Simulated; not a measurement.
# As on the F site in LiF: how the atoms around it move

As on the F site in LiF, a crystal with space group Fm3̄m: charge state +1, in a supercell of 54 atoms whose total spin moment was set to 3 μB. The atoms were relaxed with PBEsol.

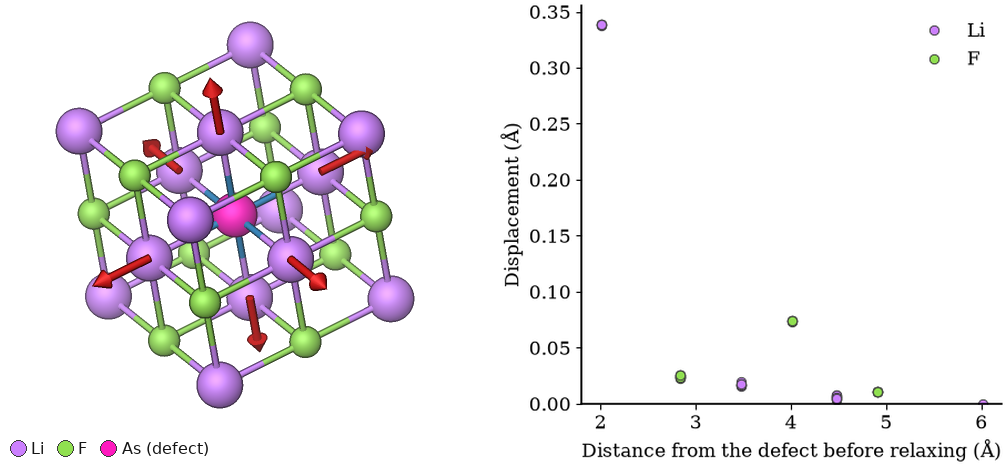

Left: the surroundings of the defect before relaxing, with arrows 4 times as long as the displacements. Right: how far each other atom moves.

The nearest neighbours of the As atom are six Li. Their distance from it grows from 2.00 to 2.34 Å on average. The largest displacement of another atom is 0.34 Å; beyond 4.2 Å, half the shortest distance between a defect and its periodic image, no atom moves by more than 0.02 Å.

The run (relaxation of atoms, PBEsol, spin-polarised, Li27AsF26, 54 atoms, charge +1, k-mesh 1×1×1, cutoff 420 eV) took 35 s on 4 threads of Arm Neoverse V2, shared host.
